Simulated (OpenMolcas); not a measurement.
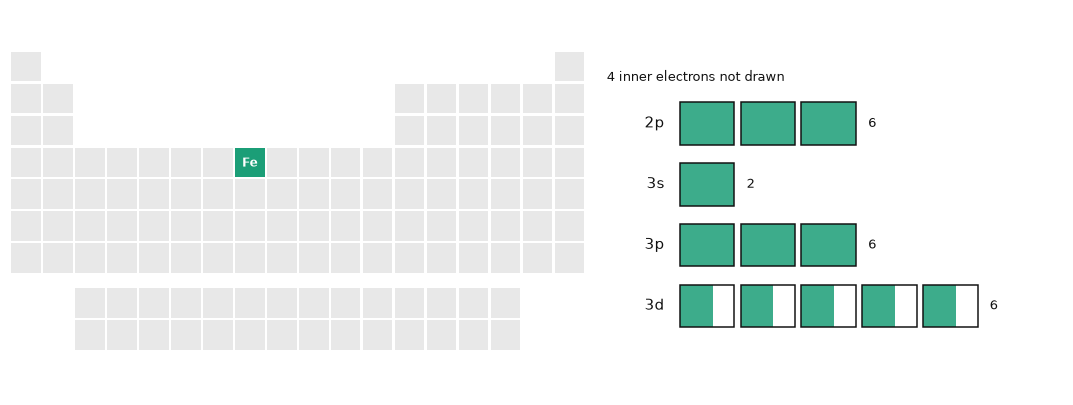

Left, the place of iron in the periodic table; right, the outer shells of the leading configuration of the lowest level: a box for each of the 2l + 1 orbitals, shaded by the share of the shell that is filled, with the electron count at the right.

Multiconfigurational calculation for Fe²⁺ (part 1 of 2)

Fe²⁺, among 6 point charges of −2.2 e at 1.92 Å, tetragonal octahedron (D4h), axial distortion 0.9, whose field is part of the energies. Computed at this level: state-averaged CASSCF, active space 6 electrons in the shell 3d, basis ANO-RCC-VDZP, DKH2 scalar Hamiltonian, spin-orbit coupling by RASSI with atomic mean-field integrals (OpenMolcas).

**Output (extracts)**
```
--- SEWARD ---
Basis set label: FE.ANO-RCC...5S4P2D1F.

      Electronic valence basis set:
      ------------------
      Associated Effective Charge  26.000000 au
      Associated Actual Charge     26.000000 au
      Nuclear Model: Point charge

      Shell  nPrim  nBasis  Cartesian Spherical Contaminant
         s      21       5        X
         p      15       4        X
         d      10       2                 X
         f       6       1                 X
                  Relativistic Douglas-Kroll-Hess integrals:
                    - DKH order of Hamiltonian: 2
                    - DKH order of Properties : 0
                  Atomic mean-field integrals
--- RASSCF ---
Wave function specifications:
      -----------------------------

      Number of closed shell electrons          18
      Number of electrons in active shells       6
      Max number of holes in RAS1 space          0
      Max nr of electrons in RAS3 space          0
      Number of inactive orbitals                9
      Number of active orbitals                  5
      Number of secondary orbitals              20
      Spin quantum number                      2.0
      State symmetry                             1
Orbital specifications:
      -----------------------

      Symmetry species                           1   2
                                                ag  au
      Frozen orbitals                            0   0
      Inactive orbitals                          3   6
      Active orbitals                            5   0
      RAS1 orbitals                              0   0
      RAS2 orbitals                              5   0
      RAS3 orbitals                              0   0
      Secondary orbitals                         7  13
      Deleted orbitals                           0   0
      Number of basis functions                 15  19
      Number of CSFs                             5
      Number of root(s) required                 5
      Iter CI   SX   CI       RASSCF       Energy    max ROT     max BLB   max BLB  Level Ln srch  Step   QN
          iter iter root      energy       change     param      element    value   shift minimum  type update
 Nr of preliminary CI iterations:   1
      Total energies have been shifted. Add                -1000.00 au
        1   1    6    0  -278.04712878    0.00E+00  -9.45E-02    6  13 1  2.10E-01*  0.42   0.00    SX    NO
        2   1    6    0  -278.07925502   -3.21E-02*  3.64E-02    5  11 2  1.19E-01*  0.51   0.00    SX    NO
        3   1    6    0  -278.08654523   -7.29E-03* -2.02E-02    6  12 2 -4.73E-02*  0.44   0.00    SX    NO
        4   1    6    0  -278.08818810   -1.64E-03*  9.82E-03    5  11 2  2.75E-02*  0.47   0.00    SX    NO
        5   1    6    0  -278.08863044   -4.42E-04* -3.13E-03    6  12 2 -1.43E-02*  0.45   0.68    QN   YES
        6   1    4    0  -278.08878550   -1.55E-04* -9.00E-04    6  13 1  1.78E-03*  0.46   1.06    QN   YES
        7   1    4    0  -278.08879039   -4.89E-06* -4.33E-04    4  11 1 -4.88E-04*  0.46   1.48    LS   YES
        8   1    4    0  -278.08879096   -5.78E-07*  1.50E-04    6  12 2  3.81E-04*  0.46   1.00    QN   YES
        9   1    4    0  -278.08879113   -1.64E-07*  2.28E-05    4  11 1 -4.20E-05   0.46   1.11    QN   YES
       10   1    3    0  -278.08879113   -2.33E-09   4.54E-06    6  13 1 -7.57E-06   0.46   1.11    QN   YES
      Convergence after 10 iterations
       11   1    3    0  -278.08879113   -1.12E-10   4.54E-06    4  10 2 -2.11E-06   0.46   1.11    QN   YES
      Natural orbitals and occupation numbers for root  1
      sym 1:   2.000000   1.000000   1.000000   1.000000   1.000000
      Natural orbitals and occupation numbers for root  2
      sym 1:   1.000000   1.000000   1.000000   2.000000   1.000000
      Natural orbitals and occupation numbers for root  3
      sym 1:   1.000000   2.000000   1.000000   1.000000   1.000000
::    RASSCF root number  1 Total energy:  -1278.11929096
::    RASSCF root number  2 Total energy:  -1278.10187878
::    RASSCF root number  3 Total energy:  -1278.10187878
::    RASSCF root number  4 Total energy:  -1278.07691104
::    RASSCF root number  5 Total energy:  -1278.04399609
--- RASSCF ---
Wave function specifications:
      -----------------------------

      Number of closed shell electrons          18
      Number of electrons in active shells       6
      Max number of holes in RAS1 space          0
      Max nr of electrons in RAS3 space          0
      Number of inactive orbitals                9
      Number of active orbitals                  5
      Number of secondary orbitals              20
      Spin quantum number                      1.0
      State symmetry                             1
Orbital specifications:
      -----------------------

      Symmetry species                           1   2
                                                ag  au
      Frozen orbitals                            0   0
      Inactive orbitals                          3   6
      Active orbitals                            5   0
      RAS1 orbitals                              0   0
      RAS2 orbitals                              5   0
      RAS3 orbitals                              0   0
      Secondary orbitals                         7  13
      Deleted orbitals                           0   0
      Number of basis functions                 15  19
      Number of CSFs                            45
      Number of root(s) required                45
      Iter CI   SX   CI       RASSCF       Energy    max ROT     max BLB   max BLB  Level Ln srch  Step   QN
          iter iter root      energy       change     param      element    value   shift minimum  type update
 Nr of preliminary CI iterations:   1
      Total energies have been shifted. Add                -1000.00 au
        1   1    4    0  -277.93551028    0.00E+00  -1.34E-02    6  13 1 -2.13E-02*  0.00   0.00    SX    NO
        2   1    6    0  -277.93580994   -3.00E-04*  1.02E-02    5  10 2 -2.70E-02*  0.00   0.00    SX    NO
        3   1    6    0  -277.93580833    1.61E-06* -1.08E-02    5  10 2  2.33E-02*  0.00   0.00    SX    NO
        4   1    6    0  -277.93577892    2.94E-05*  1.09E-02    5  10 2 -2.44E-02*  0.00   0.00    SX    NO
        5   1    6    0  -277.93576885    1.01E-05*  7.48E-03    5  10 2  2.47E-02*  0.00   0.50    SX   YES
        6   1    6    0  -277.93627871   -5.10E-04* -1.97E-03    5  10 2 -8.94E-03*  0.00   0.73    QN   YES
        7   1    4    0  -277.93635784   -7.91E-05*  4.39E-05    6  12 2 -1.32E-04*  0.00   1.02    QN   YES
        8   1    3    0  -277.93635787   -2.94E-08*  8.97E-07    4  11 2  6.47E-06   0.00   1.00    QN   YES
        9   1    2    0  -277.93635787   -2.48E-11  -1.93E-07    5  10 2  1.07E-06   0.00   1.19    QN   YES
      Convergence after  9 iterations
       10   1    2    0  -277.93635787   -1.82E-12  -1.93E-07    6   9 2  4.80E-08   0.00   1.19    QN   YES
      Natural orbitals and occupation numbers for root  1
      sym 1:   1.900593   1.869620   0.131433   1.011198   1.087156
      Natural orbitals and occupation numbers for root  2
      sym 1:   1.869620   1.900593   0.131433   1.011198   1.087156
      Natural orbitals and occupation numbers for root  3
      sym 1:   1.076599   1.896988   0.065294   1.064132   1.896988
::    RASSCF root number  1 Total energy:  -1278.03498569
::    RASSCF root number  2 Total energy:  -1278.03498569
::    RASSCF root number  3 Total energy:  -1278.03450511
::    RASSCF root number  4 Total energy:  -1278.01442948
::    RASSCF root number  5 Total energy:  -1278.01442948
::    RASSCF root number  6 Total energy:  -1278.01387868
::    RASSCF root number  7 Total energy:  -1278.00811758
::    RASSCF root number  8 Total energy:  -1278.00547085
::    RASSCF root number  9 Total energy:  -1278.00547085
::    RASSCF root number 10 Total energy:  -1277.99861167
::    RASSCF root number 11 Total energy:  -1277.98866789
::    RASSCF root number 12 Total energy:  -1277.98866789
::    RASSCF root number 13 Total energy:  -1277.98818986
::    RASSCF root number 14 Total energy:  -1277.98390634
::    RASSCF root number 15 Total energy:  -1277.98390634
::    RASSCF root number 16 Total energy:  -1277.98342311
::    RASSCF root number 17 Total energy:  -1277.97492729
::    RASSCF root number 18 Total energy:  -1277.97212077
::    RASSCF root number 19 Total energy:  -1277.97140143
::    RASSCF root number 20 Total energy:  -1277.96744989
::    RASSCF root number 21 Total energy:  -1277.96359798
::    RASSCF root number 22 Total energy:  -1277.96359798
::    RASSCF root number 23 Total energy:  -1277.95687799
::    RASSCF root number 24 Total energy:  -1277.95322237
::    RASSCF root number 25 Total energy:  -1277.95258491
::    RASSCF root number 26 Total energy:  -1277.95258491
::    RASSCF root number 27 Total energy:  -1277.93484430
::    RASSCF root number 28 Total energy:  -1277.93484430
::    RASSCF root number 29 Total energy:  -1277.93411735
::    RASSCF root number 30 Total energy:  -1277.92211778
--- RASSCF ---
Wave function specifications:
      -----------------------------

      Number of closed shell electrons          18
      Number of electrons in active shells       6
      Max number of holes in RAS1 space          0
      Max nr of electrons in RAS3 space          0
      Number of inactive orbitals                9
      Number of active orbitals                  5
      Number of secondary orbitals              20
      Spin quantum number                      0.0
      State symmetry                             1
Orbital specifications:
      -----------------------

      Symmetry species                           1   2
                                                ag  au
      Frozen orbitals                            0   0
      Inactive orbitals                          3   6
      Active orbitals                            5   0
      RAS1 orbitals                              0   0
      RAS2 orbitals                              5   0
      RAS3 orbitals                              0   0
      Secondary orbitals                         7  13
      Deleted orbitals                           0   0
      Number of basis functions                 15  19
      Number of CSFs                            50
      Number of root(s) required                50
      Iter CI   SX   CI       RASSCF       Energy    max ROT     max BLB   max BLB  Level Ln srch  Step   QN
          iter iter root      energy       change     param      element    value   shift minimum  type update
 Nr of preliminary CI iterations:   1
      Total energies have been shifted. Add                -1000.00 au
        1   1    4    0  -277.86056283    0.00E+00  -5.39E-03    6  13 1 -8.74E-03*  0.00   0.00    SX    NO
        2   1    6    0  -277.86063624   -7.34E-05*  3.87E-03    6  12 2 -1.34E-02*  0.00   0.00    SX    NO
        3   1    6    0  -277.86063300    3.23E-06*  4.07E-03    6  12 2  1.17E-02*  0.00   0.00    SX    NO
        4   1    6    0  -277.86062512    7.88E-06* -4.15E-03    6  12 2 -1.23E-02*  0.00   0.00    SX    NO
        5   1    6    0  -277.86061935    5.77E-06* -2.92E-03    6  12 2  1.25E-02*  0.00   0.49    SX   YES
        6   1    5    0  -277.86074837   -1.29E-04* -8.16E-04    6  12 2 -4.88E-03*  0.00   0.72    QN   YES
        7   1    4    0  -277.86077191   -2.35E-05*  9.52E-06    6  12 2 -3.98E-05   0.00   1.01    QN   YES
        8   1    3    0  -277.86077191   -2.46E-09  -1.93E-07    6  12 2  1.56E-06   0.00   1.00    QN   YES
      Convergence after  8 iterations
        9   1    3    0  -277.86077191   -9.09E-13  -1.93E-07    6  12 2  2.64E-07   0.00   1.00    QN   YES
      Natural orbitals and occupation numbers for root  1
      sym 1:   0.066471   1.934663   1.953349   1.934663   0.110855
      Natural orbitals and occupation numbers for root  2
      sym 1:   0.056956   1.966905   1.005870   1.966905   1.003363
      Natural orbitals and occupation numbers for root  3
      sym 1:   0.104680   1.958610   1.027256   1.913370   0.996084
::    RASSCF root number  1 Total energy:  -1278.00959256
::    RASSCF root number  2 Total energy:  -1277.98767944
::    RASSCF root number  3 Total energy:  -1277.98618981
::    RASSCF root number  4 Total energy:  -1277.98618981
::    RASSCF root number  5 Total energy:  -1277.96525262
::    RASSCF root number  6 Total energy:  -1277.95894646
::    RASSCF root number  7 Total energy:  -1277.95861023
::    RASSCF root number  8 Total energy:  -1277.95861023
::    RASSCF root number  9 Total energy:  -1277.94601136
::    RASSCF root number 10 Total energy:  -1277.94601136
::    RASSCF root number 11 Total energy:  -1277.94561328
::    RASSCF root number 12 Total energy:  -1277.94230670
::    RASSCF root number 13 Total energy:  -1277.93725018
::    RASSCF root number 14 Total energy:  -1277.93400934
::    RASSCF root number 15 Total energy:  -1277.92683054
::    RASSCF root number 16 Total energy:  -1277.92683054
::    RASSCF root number 17 Total energy:  -1277.91867961
::    RASSCF root number 18 Total energy:  -1277.91697716
::    RASSCF root number 19 Total energy:  -1277.91491290
::    RASSCF root number 20 Total energy:  -1277.91491290
::    RASSCF root number 21 Total energy:  -1277.91388287
::    RASSCF root number 22 Total energy:  -1277.90651012
::    RASSCF root number 23 Total energy:  -1277.90244539
::    RASSCF root number 24 Total energy:  -1277.90244539
::    RASSCF root number 25 Total energy:  -1277.88904372
::    RASSCF root number 26 Total energy:  -1277.88692814
::    RASSCF root number 27 Total energy:  -1277.88039188
::    RASSCF root number 28 Total energy:  -1277.86933435
::    RASSCF root number 29 Total energy:  -1277.86887416
::    RASSCF root number 30 Total energy:  -1277.85535414
```

(Continued in part 2.) Outcome of the run: converged.

Time and hardware: the OpenMolcas run behind this took 29 s on one thread of Arm Neoverse V1. The command was `OMP_NUM_THREADS=1 MOLCAS_MEM=1689 MOLCAS_PROJECT=a pymolcas a.inp > a.log`. The host was shared with other jobs, which can slow a run.
